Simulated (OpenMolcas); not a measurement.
**Fe⁴⁺: multiconfigurational calculation**

- system: Fe⁴⁺, among 4 point charges of −2.5 e at 2.33 Å, square (D4h), whose field is part of the energies.
- method: state-averaged SS-CASPT2, IPEA shift 0.25, imaginary shift 0.1 hartree, closed shells 3s 3p correlated, active space 4 electrons in the shell 3d, basis ANO-RCC-VDZP, DKH2 scalar Hamiltonian, spin-orbit coupling by RASSI with atomic mean-field integrals (OpenMolcas)

Input file:
```
&GATEWAY
Coord
1

Fe 0.0 0.0 0.0
Basis=ANO-RCC-VDZP
Group=XYZ
NoMove
AngMom=0.0 0.0 0.0
AMFI
XField
2 Angstrom 0
2.330000 0.000000 0.000000 -2.500000
0.000000 2.330000 0.000000 -2.500000
&SEWARD
&RASSCF
FileOrb=start.orb
Symmetry=1
Spin=5
nActEl=4 0 0
Inactive=3 6
Ras2=5 0
CIRoot=5 5 1
SDav=5
CIMx=300
Iter=120 100
PrWF=0.3
OrbListing=Nothing
MaxOrb=0
>>> COPY $Project.JobIph JOB001
&RASSCF
FileOrb=start.orb
Symmetry=1
Spin=3
nActEl=4 0 0
Inactive=3 6
Ras2=5 0
CIRoot=45 45 1
SDav=45
CIMx=300
Iter=120 100
PrWF=0.3
OrbListing=Nothing
MaxOrb=0
>>> COPY $Project.JobIph JOB002
&RASSCF
FileOrb=start.orb
Symmetry=1
Spin=1
nActEl=4 0 0
Inactive=3 6
Ras2=5 0
CIRoot=50 50 1
SDav=50
CIMx=300
Iter=120 100
PrWF=0.3
OrbListing=Nothing
MaxOrb=0
>>> COPY $Project.JobIph JOB003
&RASSI
NrOfJobIphs=3 5 45 50
1 2 3 4 5
1 2 3 4 5 6 7 8 9 10 11 12 13 14 15 16 17 18 19 20 21 22 23 24 25 26 27
28 29 30 31 32 33 34 35 36 37 38 39 40 41 42 43 44 45
1 2 3 4 5 6 7 8 9 10 11 12 13 14 15 16 17 18 19 20 21 22 23 24 25 26 27
28 29 30 31 32 33 34 35 36 37 38 39 40 41 42 43 44 45 46 47 48 49 50
IphNames
JOB001
JOB002
JOB003
EJob
SpinOrbit
DIPRint=1.0
SOCoupling=1000.0
Subsets=2
Property=9
'ANGMOM' 1 'ANGMOM' 2 'ANGMOM' 3 'MLTPL  1' 1 'MLTPL  1' 2 'MLTPL  1' 3
'AMFI' 1 'AMFI' 2 'AMFI' 3
SOProperty=3
'ANGMOM' 1 'ANGMOM' 2 'ANGMOM' 3
>>> COPY JOB001 $Project.JobIph
&CASPT2
Multistate=5 1 2 3 4 5
NoMult
Frozen=2 3
IPEA=0.25
Imaginary=0.1
MaxIter=60
WThr=0.0 0.3 0.05
PrWF=0.5
NoMix
>>> COPY JOB002 $Project.JobIph
&CASPT2
Multistate=45 1 2 3 4 5 6 7 8 9 10 11 12 13 14 15 16 17 18 19 20 21 22
23 24 25 26 27 28 29 30 31 32 33 34 35 36 37 38 39 40 41 42 43 44 45
NoMult
Frozen=2 3
IPEA=0.25
Imaginary=0.1
MaxIter=60
WThr=0.0 0.3 0.05
PrWF=0.5
NoMix
>>> COPY JOB003 $Project.JobIph
&CASPT2
Multistate=50 1 2 3 4 5 6 7 8 9 10 11 12 13 14 15 16 17 18 19 20 21 22
23 24 25 26 27 28 29 30 31 32 33 34 35 36 37 38 39 40 41 42 43 44 45 46
47 48 49 50
NoMult
Frozen=2 3
IPEA=0.25
Imaginary=0.1
MaxIter=60
WThr=0.0 0.3 0.05
PrWF=0.5
NoMix
```

The file start.orb holds starting orbitals from an earlier step. A driver script formed the levels outside the program, from RASSI's spin-orbit matrix and the CASPT2 energies (for multi-state variants, the effective Hamiltonian), averaged over the components of each term or state. The log and the time are those of the CASPT2 step.

Hardware: 1 thread of Arm Neoverse V1, 24 GiB of memory available, shared host.

Run as:
```bash
OMP_NUM_THREADS=1 MOLCAS_MEM=1689 MOLCAS_PROJECT=a pymolcas a.inp > a.log  # once for each step of the input, in one work folder
```

The program's output (extracts):
```
--- CASPT2 ---
Orbital specifications:
      -----------------------

      Symmetry species                           1   2
                                                ag  au
      Frozen orbitals                            2   3
      Inactive orbitals                          1   3
      Active orbitals                            5   0
      Secondary orbitals                         7  13
      Deleted orbitals                           0   0
      Number of basis functions                 15  19
Type of calculation                        SS-CASPT2
      Fock operator                              state-specific
      IPEA shift                                 0.25
      Real shift                                 0.00
      Imaginary shift                            0.10
      The input orbitals will be transformed to quasi-canonical
Reference energy:       -1276.6043534735
      E2 (Non-variational):      -0.2299173038
      Shift correction:          -0.0000477561
      E2 (Variational):          -0.2299650599
      Total energy:           -1276.8343185334
      Residual norm:              0.0000003408
      Reference weight:           0.96927
      Contributions to the CASPT2 correlation energy
      Active & Virtual Only:         -0.0249460643
      One Inactive Excited:          -0.1142045149
      Two Inactive Excited:          -0.0907667246
Reference energy:       -1276.5987184073
      E2 (Non-variational):      -0.2295772500
      Shift correction:          -0.0000472282
      E2 (Variational):          -0.2296244782
      Total energy:           -1276.8283428855
      Residual norm:              0.0000003402
      Reference weight:           0.96939
      Contributions to the CASPT2 correlation energy
      Active & Virtual Only:         -0.0247416428
      One Inactive Excited:          -0.1140832458
      Two Inactive Excited:          -0.0907523614
::    CASPT2 Root  1     Total energy:  -1276.83431853
::    CASPT2 Root  2     Total energy:  -1276.82834289
::    CASPT2 Root  3     Total energy:  -1276.80539763
::    CASPT2 Root  4     Total energy:  -1276.80539763
::    CASPT2 Root  5     Total energy:  -1276.79860254
--- CASPT2 ---
Orbital specifications:
      -----------------------

      Symmetry species                           1   2
                                                ag  au
      Frozen orbitals                            2   3
      Inactive orbitals                          1   3
      Active orbitals                            5   0
      Secondary orbitals                         7  13
      Deleted orbitals                           0   0
      Number of basis functions                 15  19
Type of calculation                        SS-CASPT2
      Fock operator                              state-specific
      IPEA shift                                 0.25
      Real shift                                 0.00
      Imaginary shift                            0.10
      The input orbitals will be transformed to quasi-canonical
Reference energy:       -1276.4762952485
      E2 (Non-variational):      -0.2325452437
      Shift correction:          -0.0000508587
      E2 (Variational):          -0.2325961024
      Total energy:           -1276.7088913509
      Residual norm:              0.0000001796
      Reference weight:           0.96857
      Contributions to the CASPT2 correlation energy
      Active & Virtual Only:         -0.0239762897
      One Inactive Excited:          -0.1224183677
      Two Inactive Excited:          -0.0861505863
Reference energy:       -1276.4757022261
      E2 (Non-variational):      -0.2325173979
      Shift correction:          -0.0000511998
      E2 (Variational):          -0.2325685977
      Total energy:           -1276.7082708238
      Residual norm:              0.0000002123
      Reference weight:           0.96853
      Contributions to the CASPT2 correlation energy
      Active & Virtual Only:         -0.0240853669
      One Inactive Excited:          -0.1223690486
      Two Inactive Excited:          -0.0860629823
::    CASPT2 Root  1     Total energy:  -1276.70889135
::    CASPT2 Root  2     Total energy:  -1276.70827082
::    CASPT2 Root  3     Total energy:  -1276.70827083
::    CASPT2 Root  4     Total energy:  -1276.70722759
::    CASPT2 Root  5     Total energy:  -1276.70345626
::    CASPT2 Root  6     Total energy:  -1276.70345626
::    CASPT2 Root  7     Total energy:  -1276.70283750
::    CASPT2 Root  8     Total energy:  -1276.70312686
::    CASPT2 Root  9     Total energy:  -1276.70096943
::    CASPT2 Root 10     Total energy:  -1276.70145627
::    CASPT2 Root 11     Total energy:  -1276.69897726
::    CASPT2 Root 12     Total energy:  -1276.69897726
::    CASPT2 Root 13     Total energy:  -1276.68635621
::    CASPT2 Root 14     Total energy:  -1276.68635622
::    CASPT2 Root 15     Total energy:  -1276.69389507
::    CASPT2 Root 16     Total energy:  -1276.69389507
::    CASPT2 Root 17     Total energy:  -1276.69227268
::    CASPT2 Root 18     Total energy:  -1276.69157777
::    CASPT2 Root 19     Total energy:  -1276.68262792
::    CASPT2 Root 20     Total energy:  -1276.68155307
::    CASPT2 Root 21     Total energy:  -1276.68155307
::    CASPT2 Root 22     Total energy:  -1276.67819931
::    CASPT2 Root 23     Total energy:  -1276.67645446
::    CASPT2 Root 24     Total energy:  -1276.67645446
::    CASPT2 Root 25     Total energy:  -1276.67295068
::    CASPT2 Root 26     Total energy:  -1276.66933650
::    CASPT2 Root 27     Total energy:  -1276.66584737
::    CASPT2 Root 28     Total energy:  -1276.66379250
::    CASPT2 Root 29     Total energy:  -1276.66310364
::    CASPT2 Root 30     Total energy:  -1276.66310365
--- CASPT2 ---
Orbital specifications:
      -----------------------

      Symmetry species                           1   2
                                                ag  au
      Frozen orbitals                            2   3
      Inactive orbitals                          1   3
      Active orbitals                            5   0
      Secondary orbitals                         7  13
      Deleted orbitals                           0   0
      Number of basis functions                 15  19
Type of calculation                        SS-CASPT2
      Fock operator                              state-specific
      IPEA shift                                 0.25
      Real shift                                 0.00
      Imaginary shift                            0.10
      The input orbitals will be transformed to quasi-canonical
Reference energy:       -1276.4194712175
      E2 (Non-variational):      -0.2331146555
      Shift correction:          -0.0000512986
      E2 (Variational):          -0.2331659541
      Total energy:           -1276.6526371717
      Residual norm:              0.0000001551
      Reference weight:           0.96846
      Contributions to the CASPT2 correlation energy
      Active & Virtual Only:         -0.0225325449
      One Inactive Excited:          -0.1286094037
      Two Inactive Excited:          -0.0819727070
Reference energy:       -1276.4186708712
      E2 (Non-variational):      -0.2333564707
      Shift correction:          -0.0000511863
      E2 (Variational):          -0.2334076569
      Total energy:           -1276.6520785281
      Residual norm:              0.0000001360
      Reference weight:           0.96843
      Contributions to the CASPT2 correlation energy
      Active & Virtual Only:         -0.0225216707
      One Inactive Excited:          -0.1286899142
      Two Inactive Excited:          -0.0821448858
::    CASPT2 Root  1     Total energy:  -1276.65263717
::    CASPT2 Root  2     Total energy:  -1276.65207853
::    CASPT2 Root  3     Total energy:  -1276.65207853
::    CASPT2 Root  4     Total energy:  -1276.65068456
::    CASPT2 Root  5     Total energy:  -1276.64480314
::    CASPT2 Root  6     Total energy:  -1276.64483753
::    CASPT2 Root  7     Total energy:  -1276.64483753
::    CASPT2 Root  8     Total energy:  -1276.64626467
::    CASPT2 Root  9     Total energy:  -1276.64567078
::    CASPT2 Root 10     Total energy:  -1276.63706630
::    CASPT2 Root 11     Total energy:  -1276.64156712
::    CASPT2 Root 12     Total energy:  -1276.64156712
::    CASPT2 Root 13     Total energy:  -1276.64310021
::    CASPT2 Root 14     Total energy:  -1276.63025651
::    CASPT2 Root 15     Total energy:  -1276.63043291
::    CASPT2 Root 16     Total energy:  -1276.63043291
::    CASPT2 Root 17     Total energy:  -1276.63814414
::    CASPT2 Root 18     Total energy:  -1276.63713786
::    CASPT2 Root 19     Total energy:  -1276.63482560
::    CASPT2 Root 20     Total energy:  -1276.63482560
::    CASPT2 Root 21     Total energy:  -1276.61869557
::    CASPT2 Root 22     Total energy:  -1276.62013176
::    CASPT2 Root 23     Total energy:  -1276.62838906
::    CASPT2 Root 24     Total energy:  -1276.59960718
::    CASPT2 Root 25     Total energy:  -1276.59960718
::    CASPT2 Root 26     Total energy:  -1276.59873244
::    CASPT2 Root 27     Total energy:  -1276.59707265
::    CASPT2 Root 28     Total energy:  -1276.59917258
::    CASPT2 Root 29     Total energy:  -1276.57853286
::    CASPT2 Root 30     Total energy:  -1276.56981473
```

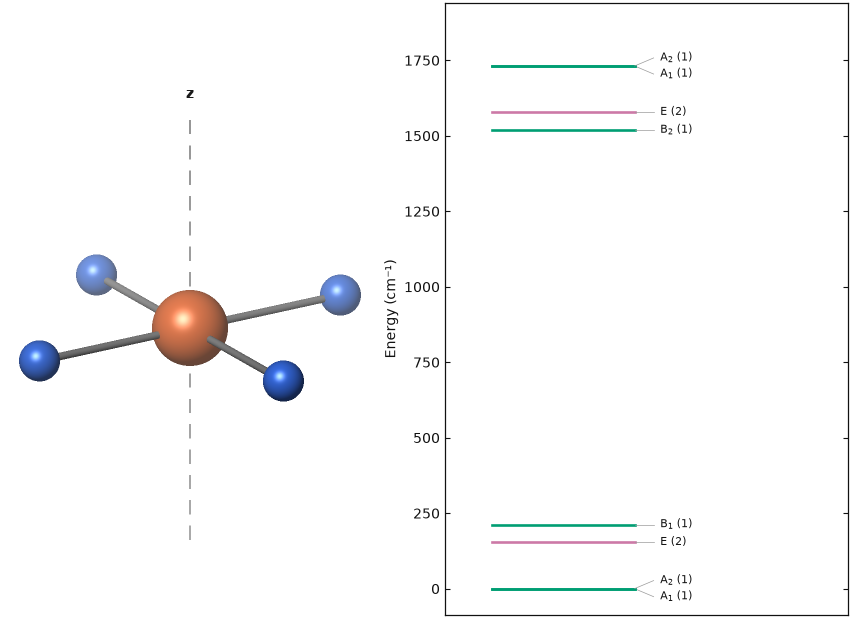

Fe⁴⁺ (3d⁴) among 4 point charges of −2.5 e at 2.33 Å, arranged as: square (D4h), with its levels. Labels give the representation in O, Td, D4 or D3 as the site allows (double group for half-integer spin) where it could be assigned and, in brackets, the degeneracy; spin-free states, where drawn, share the zero of the spin-orbit levels. The ground level is A₁, non-degenerate, 100 % from states of spin multiplicity 5. The next level lies only 0.37 cm⁻¹ higher, so the two form a quasi-doublet; the first real gap is 153 cm⁻¹.

Results in brief:

| quantity | value |
| --- | --- |
| outcome | converged |
| energy of the lowest spin-free term | −1276.83432 hartree |
| energy of the lowest spin-orbit level | −1276.83549 hartree |
| CASPT2 correlation energy | −0.2300 hartree |
| largest spread among components of a term | 0.0 cm⁻¹ |
| lowest reference weight | 0.959 |
| wall time | 6.6 s |

Notes:

To bear in mind: point charges lack covalency, field too small at true ligand charges; small active space favours high spin, ground spin may be wrong.
